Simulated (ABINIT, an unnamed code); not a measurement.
# MgTe (F-43m): G0W0 on several meshes in ABINIT

How does the mesh move the gap of MgTe (F-43m)?

Calculated with ABINIT 10.8.3; LDA and many-body steps on it, plane waves.

**1. Set-up**

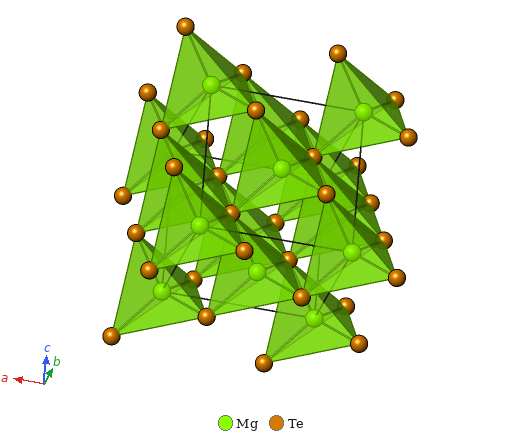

The cell as given, from a free direction (magnesium green, tellurium orange). This picture shows the conventional cell, with its axes. Some periodic images of atoms are drawn too.

The cell and positions are those that the Materials Project relaxed with its own functionals (PBE, PBE+U or r2SCAN), kept fixed. Spin-orbit coupling is left out unless a step names it.

**2. Empty states on the mesh, 4×4×4 mesh, 134 bands**

This step: ABINIT 10.8.3; DFT, LDA, plane waves, norm-conserving pseudopotentials.

The sums over transitions need many empty states on a uniform mesh; this step solves for them.

run.abi reads:

```
acell 3*1.0 Angstrom
rprim 
  -0.000000000000 3.231998823900 3.231998823900
  3.231998823900 -0.000000000000 3.231998823900
  3.231998823900 3.231998823900 -0.000000000000
ntypat 2
znucl 12 52
natom 2
typat 1 2
xred 
  0.000000000000 0.000000000000 0.000000000000
  0.750000000000 0.750000000000 0.750000000000
pp_dirpath "pseudos"
pseudos "Mg.upf, Te.upf"
ecut 38
ngkpt 4 4 4
nshiftk 1
shiftk 0 0 0
kptopt 1
chksymbreak 0
iscf -2
irdden 1
istwfk *1
nband 134
nbdbuf 12
tolwfr 1e-09
nstep 60
prtvol 0
indata_prefix "in"
outdata_prefix "out"
tmpdata_prefix "tmp"
```

On the command line:

```
OMP_NUM_THREADS=1 mpirun -n 4 abinit run.abi > log
```

Numbers of over 12 decimals in the logs are rounded to 6 here.

Output:

```text
.Version 10.8.3 of ABINIT. v10.8.2 released Aug 2026.

 Symmetries : space group F-4 3 m (#216); Bravais cF (face-center cubic)
[... echo of the input left out ...]
== DATASET  1 ==================================================================
-   mpi_nproc: 4, omp_nthreads: 1 (-1 if OMP is not activated)

--- !DatasetInfo
iteration_state: {dtset: 1, }
dimensions: {natom: 2, nkpt: 8, mband: 134, nsppol: 1, nspinor: 1, nspden: 1, mpw: 5120, }
cutoff_energies: {ecut:  38.0, pawecutdg:  -1.0, }
[...]
2.53831    2.56428    2.56428    2.56428    2.56710    2.56710    2.59867    2.59867
   2.59867    2.72553    2.79881    2.79881    2.79881    2.90212    2.90213    2.90218
   2.90262    2.90263    2.90274    2.90646    2.93622    2.93656
 prteigrs : prtvol=0 or 1, do not print more k-points.

== END DATASET(S) ==============================================================
================================================================================

 -outvars: echo values of variables after computation  --------
            nband         134
             nkpt           8
          spgroup         216
 [... the other variables as echoed above ...]

 Calculation completed.
```

The job ended after 39 s (4 MPI ranks of Intel Xeon Platinum 8559C (Emerald Rapids), shared host; peak memory 0.42 GiB).

Numbers from this step:

```yaml
gap: 2.177 eV
k_of_the_valence_top: 0, 0, 0
k_of_the_conduction_bottom: 0, 0, 0
least_direct_gap: 2.177 eV
k_points_computed: 8
lowest_point_of_the_top_converged_band_above_the_valence_top: 72.6985 eV
```

On this mesh the gap is 2.177 eV.

The density comes from a self-consistent run that is not shown.

**3. Screening, 4×4×4 mesh, 57 bands, screening to 114.3 eV**

The RPA dielectric matrix is built and inverted for each q.

This step: RPA screening on LDA, plane waves, norm-conserving pseudopotentials.

run.abi, as its differences from that of step 2:

```diff
@@ -20,10 +20,11 @@
 chksymbreak 0
-iscf -2
-irdden 1
 istwfk *1
-nband 134
-nbdbuf 12
-tolwfr 1e-09
-nstep 60
-prtvol 0
+occopt 1
+irdwfk 1
+optdriver 3
+nband 57
+ecuteps 4.2
+inclvkb 2
+awtr 1
+symchi 1
 indata_prefix "in"
```

Output:

```text
.Version 10.8.3 of ABINIT. v10.8.2 released Aug 2026.

 Symmetries : space group F-4 3 m (#216); Bravais cF (face-center cubic)
[... echo of the input left out ...]
== DATASET  1 ==================================================================
-   mpi_nproc: 4, omp_nthreads: 1 (-1 if OMP is not activated)

--- !DatasetInfo
iteration_state: {dtset: 1, }
dimensions: {natom: 2, nkpt: 8, mband: 57, nsppol: 1, nspinor: 1, nspden: 1, mpw: 5120, }
cutoff_energies: {ecut:  38.0, pawecutdg:  -1.0, }
electrons: {nelect:   2.60000000E+01, charge:   0.00000000E+00, occopt:   1.00000000E+00, tsmear:   1.00000000E-02, }

 SCREENING: Calculation of the susceptibility and dielectric matrices

 Based on a program developped by R.W. Godby, V. Olevano, G. Onida, and L. Reining.
 Incorporated in ABINIT by V. Olevano, G.-M. Rignanese, and M. Torrent.
.Using double precision arithmetic ; gwpc =  8

[... cell and pseudopotentials left out ...]
--------------------------------------------------------------------------------

 ==== K-mesh for the wavefunctions ====
 Number of points in the irreducible wedge :     8
[... list of points left out ...]
 Together with 24 symmetry operations and time-reversal symmetry
 yields    64 points in the full Brillouin Zone.

 ==== Q-mesh for the screening function ====
 Number of points in the irreducible wedge :     8
[... list of points left out ...]
 Together with 24 symmetry operations and time-reversal symmetry
 yields    64 points in the full Brillouin Zone.

 setmesh: FFT mesh size selected  =    32x   32x   32
          total number of points  =        32768

 vcoul_init : cutoff-mode = AUXILIARY_FUNCTION
 q-points for optical limit:   1
     1)      0.000010    0.000020    0.000030

- screening: taking advantage of time-reversal symmetry
- Maximum band index for partially occupied states nbvw = 13
- Remaining bands to be divided among processors   nbcw = 44
- Number of bands treated by each node ~11

 Number of electrons calculated from density =   26.0000; Expected =   26.0000
 average of density, n =  0.057060
 r_s =    1.6114
 omega_plasma =   23.0421 [eV]

 calculating chi0 at frequencies [eV] :
  1    0.000000E+00    0.000000E+00
  2    0.000000E+00    2.304211E+01

--------------------------------------------------------------------------------
  q-point number  1        q = ( 0.000000, 0.000000, 0.000000) [r.l.u.]
--------------------------------------------------------------------------------
[... chi0 elements left out ...]
 For q-point:  0.000010 0.000020 0.000030
  dielectric constant =   6.7025
  dielectric constant without local fields =   7.8435

  Average fulfillment of the sum rule on Im[epsilon] for q-point    1 :     41.02  [%]
[... wings left out ...]
  q-point number  2        q = ( 0.250000, 0.000000, 0.000000) [r.l.u.]
--------------------------------------------------------------------------------
[... chi0 elements left out ...]
  Average fulfillment of the sum rule on Im[epsilon] for q-point    2 :     52.79  [%]

 [... 6 further q-points ...]
```

The job ended after 14 s (4 MPI ranks; peak memory 0.84 GiB).

This step gave:

| Item | Value |
| --- | --- |
| ε∞ with local fields, on this mesh, along the program's q direction | 6.702 |
| the same without local fields | 7.843 |
| plasma frequency | 23.04 eV |
| plane waves in the screening matrix | 169 |

Local fields lower ε∞ by 15 %.

**4. 4×4×4**

The self-energy is evaluated for the states that the input lists, and the levels follow from it, in one-shot runs by the linearised quasiparticle equation.

This step: G0W0 on LDA, plane waves, norm-conserving pseudopotentials.

run.abi, as its differences from that of step 3:

```diff
@@ -23,8 +23,15 @@
 irdwfk 1
-optdriver 3
+optdriver 4
 nband 57
+gwcalctyp 0
+ecutsigx 38
+symsigma 1
+nkptgw 1
+kptgw 
+  0.0000000000 0.0000000000 0.0000000000
+bdgw 
+  11 17
 ecuteps 4.2
-inclvkb 2
-awtr 1
-symchi 1
+irdscr 1
+ppmodel 1
 indata_prefix "in"
```

Output:

```text
.Version 10.8.3 of ABINIT. v10.8.2 released Aug 2026.

 Symmetries : space group F-4 3 m (#216); Bravais cF (face-center cubic)
[... echo of the input left out ...]
== DATASET  1 ==================================================================
-   mpi_nproc: 4, omp_nthreads: 1 (-1 if OMP is not activated)

--- !DatasetInfo
iteration_state: {dtset: 1, }
dimensions: {natom: 2, nkpt: 8, mband: 57, nsppol: 1, nspinor: 1, nspden: 1, mpw: 5120, }
cutoff_energies: {ecut:  38.0, pawecutdg:  -1.0, }
electrons: {nelect:   2.60000000E+01, charge:   0.00000000E+00, occopt:   1.00000000E+00, tsmear:   1.00000000E-02, }

 SIGMA: Calculation of the GW corrections

 Based on a program developped by R.W. Godby, V. Olevano, G. Onida, and L. Reining.
 Incorporated in ABINIT by V. Olevano, G.-M. Rignanese, and M. Torrent.
.Using double precision arithmetic ; gwpc =  8

[... cell and pseudopotentials left out ...]
--------------------------------------------------------------------------------

 ==== K-mesh for the wavefunctions ====
 Number of points in the irreducible wedge :     8
[... list of points left out ...]
 Together with 24 symmetry operations and time-reversal symmetry
 yields    64 points in the full Brillouin Zone.

 ==== Q-mesh for screening function ====
 Number of points in the irreducible wedge :     8
[... list of points left out ...]
 Together with 24 symmetry operations and time-reversal symmetry
 yields    64 points in the full Brillouin Zone.

 vcoul_init : cutoff-mode = AUXILIARY_FUNCTION
 q-points for optical limit:   1
     1)      0.000010    0.000020    0.000030
 setmesh: FFT mesh size selected  =    48x   48x   48
          total number of points  =       110592

 Number of electrons calculated from density =   26.0000; Expected =   26.0000
 average of density, n =  0.057060
 r_s =    1.6114
 omega_plasma =   23.0421 [eV]

 === KS Band Gaps ===
  >>>> For spin  1
   Minimum direct gap =   2.1769 [eV], located at k-point      :   0.0000  0.0000  0.0000
   Fundamental gap    =   2.1769 [eV], Top of valence bands at :   0.0000  0.0000  0.0000
                                       Bottom of conduction at :   0.0000  0.0000  0.0000
 SIGMA fundamental parameters:
 PLASMON POLE MODEL  1
 number of plane-waves for SigmaX                 5029
 number of plane-waves for SigmaC and W            169
 number of plane-waves for wavefunctions          5029
 number of bands                                    57
 number of independent spin polarizations            1
 number of spinorial components                      1
 number of k-points in IBZ                           8
 number of q-points in IBZ                           8
 number of symmetry operations                      24
 number of k-points in BZ                           64
 number of q-points in BZ                           64
 number of frequencies for dSigma/dE                 9
 frequency step for dSigma/dE [eV]                0.25
 number of omega for Sigma on real axis              0
 max omega for Sigma on real axis  [eV]           0.00
 zcut for avoiding poles [eV]                     0.10

 EPSILON^-1 parameters (SCR file):
 dimension of the eps^-1 matrix on file            169
 dimension of the eps^-1 matrix used               169
 number of plane-waves for wavefunctions          5029
 number of bands                                    57
 number of q-points in IBZ                           8
 number of frequencies                               2
 number of real frequencies                          1
 number of imag frequencies                          1

 matrix elements of self-energy operator (all in [eV])

 Perturbative Calculation

--- !SelfEnergy_ee
iteration_state: {dtset: 1, }
kpoint     : [   0.000,    0.000,    0.000, ]
spin       : 1
KS_gap     :    2.177
QP_gap     :    3.742
Delta_QP_KS:    1.565
data: !SigmaeeData |
     Band     E0 <VxcDFT>   SigX SigC(E0)      Z dSigC/dE  Sig(E)    E-E0       E
       11   1.467 -12.024 -14.958   1.832   0.786  -0.272 -12.891  -0.866   0.601
       12   1.467 -12.024 -14.958   1.832   0.786  -0.272 -12.891  -0.866   0.601
       13   1.467 -12.024 -14.958   1.832   0.786  -0.272 -12.891  -0.866   0.601
       14   3.644  -9.878  -5.995  -3.019   0.808  -0.237  -9.180   0.699   4.343
       15   6.878  -9.214  -4.419  -3.624   0.796  -0.257  -8.283   0.931   7.809
       16   6.878  -9.214  -4.419  -3.624   0.796  -0.257  -8.283   0.931   7.809
       17   6.878  -9.214  -4.419  -3.624   0.796  -0.257  -8.283   0.931   7.809

== END DATASET(S) ==============================================================
================================================================================

 -outvars: echo values of variables after computation  --------
           etotal      0.0000000000E+00
            nband          57
             nkpt           8
          spgroup         216
 [... the other variables as echoed above ...]

 Calculation completed.
```

The job ended after 3.7 s (4 MPI ranks; peak memory 0.66 GiB; 14 s of CPU time).

Numbers from this step:

```yaml
g0w0_gap_on_the_points_computed: 3.742 eV
starting_gap_on_the_mesh: 2.177 eV
k_of_the_valence_top: 0, 0, 0
k_of_the_conduction_bottom: 0, 0, 0
z_at_the_valence_top: 0.786
z_at_the_conduction_bottom: 0.808
least_direct_g0w0_gap_on_the_computed_points: 3.742 eV
```

The gap on the mesh goes from 2.18 eV to 3.74 eV, a correction of +1.56 eV.

**5. Empty states on the mesh, 2×2×2 mesh, 61 bands**

This step: DFT, LDA, plane waves, norm-conserving pseudopotentials.

run.abi, as its differences from that of step 4:

```diff
@@ -15,3 +15,3 @@
 ecut 38
-ngkpt 4 4 4
+ngkpt 2 2 2
 nshiftk 1
@@ -20,18 +20,10 @@
 chksymbreak 0
+iscf -2
+irdden 1
 istwfk *1
-occopt 1
-irdwfk 1
-optdriver 4
-nband 57
-gwcalctyp 0
-ecutsigx 38
-symsigma 1
-nkptgw 1
-kptgw 
-  0.0000000000 0.0000000000 0.0000000000
-bdgw 
-  11 17
-ecuteps 4.2
-irdscr 1
-ppmodel 1
+nband 61
+nbdbuf 4
+tolwfr 1e-09
+nstep 60
+prtvol 0
 indata_prefix "in"
```

Output:

```text
.Version 10.8.3 of ABINIT. v10.8.2 released Aug 2026.

 Symmetries : space group F-4 3 m (#216); Bravais cF (face-center cubic)
[... echo of the input left out ...]
== DATASET  1 ==================================================================
-   mpi_nproc: 4, omp_nthreads: 1 (-1 if OMP is not activated)
-    --> not optimal distribution: autoparal keyword recommended in input file <--

--- !DatasetInfo
iteration_state: {dtset: 1, }
dimensions: {natom: 2, nkpt: 3, mband: 61, nsppol: 1, nspinor: 1, nspden: 1, mpw: 5120, }
cutoff_energies: {ecut:  38.0, pawecutdg:  -1.0, }
[...]
1.20881    1.20881    1.20881    1.23135    1.23135    1.27436    1.27436    1.27479
   1.27479    1.27479    1.27612    1.27612    1.27612    1.31811    1.31811    1.31811
   1.32923    1.32923    1.32923    1.41693    1.47308
 prteigrs : prtvol=0 or 1, do not print more k-points.

== END DATASET(S) ==============================================================
================================================================================

 -outvars: echo values of variables after computation  --------
            nband          61
             nkpt           3
          spgroup         216
 [... the other variables as echoed above ...]

 Calculation completed.
```

It took 7.5 s on 4 MPI ranks; peak memory 0.31 GiB.

This step gave:

| Quantity | Value |
| --- | --- |
| gap | 2.177 eV |
| k of the valence top | 0, 0, 0 |
| k of the conduction bottom | 0, 0, 0 |
| least direct gap | 2.177 eV |
| k points computed | 3 |
| lowest point of the top converged band, above the valence top | 34.70 eV |

On this mesh the gap is 2.177 eV.

**6. Screening, 2×2×2 mesh, 57 bands, screening to 114.3 eV**

This step: RPA screening on LDA, plane waves, norm-conserving pseudopotentials.

run.abi, as its differences from that of step 5:

```diff
@@ -20,10 +20,11 @@
 chksymbreak 0
-iscf -2
-irdden 1
 istwfk *1
-nband 61
-nbdbuf 4
-tolwfr 1e-09
-nstep 60
-prtvol 0
+occopt 1
+irdwfk 1
+optdriver 3
+nband 57
+ecuteps 4.2
+inclvkb 2
+awtr 1
+symchi 1
 indata_prefix "in"
```

Output:

```text
.Version 10.8.3 of ABINIT. v10.8.2 released Aug 2026.

 Symmetries : space group F-4 3 m (#216); Bravais cF (face-center cubic)
[... echo of the input left out ...]
== DATASET  1 ==================================================================
-   mpi_nproc: 4, omp_nthreads: 1 (-1 if OMP is not activated)

--- !DatasetInfo
iteration_state: {dtset: 1, }
dimensions: {natom: 2, nkpt: 3, mband: 57, nsppol: 1, nspinor: 1, nspden: 1, mpw: 5120, }
cutoff_energies: {ecut:  38.0, pawecutdg:  -1.0, }
electrons: {nelect:   2.60000000E+01, charge:   0.00000000E+00, occopt:   1.00000000E+00, tsmear:   1.00000000E-02, }

 SCREENING: Calculation of the susceptibility and dielectric matrices

 Based on a program developped by R.W. Godby, V. Olevano, G. Onida, and L. Reining.
 Incorporated in ABINIT by V. Olevano, G.-M. Rignanese, and M. Torrent.
.Using double precision arithmetic ; gwpc =  8

[... cell and pseudopotentials left out ...]
--------------------------------------------------------------------------------

 ==== K-mesh for the wavefunctions ====
 Number of points in the irreducible wedge :     3
[... list of points left out ...]
 Together with 24 symmetry operations and time-reversal symmetry
 yields     8 points in the full Brillouin Zone.

 ==== Q-mesh for the screening function ====
 Number of points in the irreducible wedge :     3
[... list of points left out ...]
 Together with 24 symmetry operations and time-reversal symmetry
 yields     8 points in the full Brillouin Zone.

 setmesh: FFT mesh size selected  =    32x   32x   32
          total number of points  =        32768

 vcoul_init : cutoff-mode = AUXILIARY_FUNCTION
 q-points for optical limit:   1
     1)      0.000010    0.000020    0.000030

- screening: taking advantage of time-reversal symmetry
- Maximum band index for partially occupied states nbvw = 13
- Remaining bands to be divided among processors   nbcw = 44
- Number of bands treated by each node ~11

 Number of electrons calculated from density =   26.0000; Expected =   26.0000
 average of density, n =  0.057060
 r_s =    1.6114
 omega_plasma =   23.0421 [eV]

 calculating chi0 at frequencies [eV] :
  1    0.000000E+00    0.000000E+00
  2    0.000000E+00    2.304211E+01

--------------------------------------------------------------------------------
  q-point number  1        q = ( 0.000000, 0.000000, 0.000000) [r.l.u.]
--------------------------------------------------------------------------------
[... chi0 elements left out ...]
 For q-point:  0.000010 0.000020 0.000030
  dielectric constant =  15.6848
  dielectric constant without local fields =  18.2223

  Average fulfillment of the sum rule on Im[epsilon] for q-point    1 :     40.99  [%]
[... wings left out ...]
  q-point number  2        q = ( 0.500000, 0.000000, 0.000000) [r.l.u.]
--------------------------------------------------------------------------------
[... chi0 elements left out ...]
  Average fulfillment of the sum rule on Im[epsilon] for q-point    2 :     47.96  [%]

 [... 1 further q-points ...]
```

Elapsed: 3 s, on 4 MPI ranks; peak memory 0.14 GiB.

This step gave:

| Item | Value |
| --- | --- |
| ε∞ with local fields, on this mesh, along the program's q direction | 15.68 |
| the same without local fields | 18.22 |
| plasma frequency | 23.04 eV |
| plane waves in the screening matrix | 169 |

[end of part 1 of 2]

[Paths, hosts, dates, memory and timing lines, banners, echoed tables and standing remarks are left out of the program output.]

[Logs are printed without paths, hosts, clocks, repeated set-up lines and the standing remarks that a program may print on its own settings, such as how far it seeks lower states.]

[Runs of the session that timed out or met a known fault of the program may be left out.]

[Hosts, paths, dates, database ids (printed as entryN), source tags and the programs' standing remarks are cut or masked in the printed files.]

[G0W0 gaps are taken among the corrected bands and points alone; a level outside them can change the order at an edge.]

[Where the unnamed code stands beside ABINIT at settings called matched, ABINIT's density can come from a denser mesh and the files from another edition; pairs whose starting gaps differed by over 0.03 eV were left out, so agreement reads better than it is.]
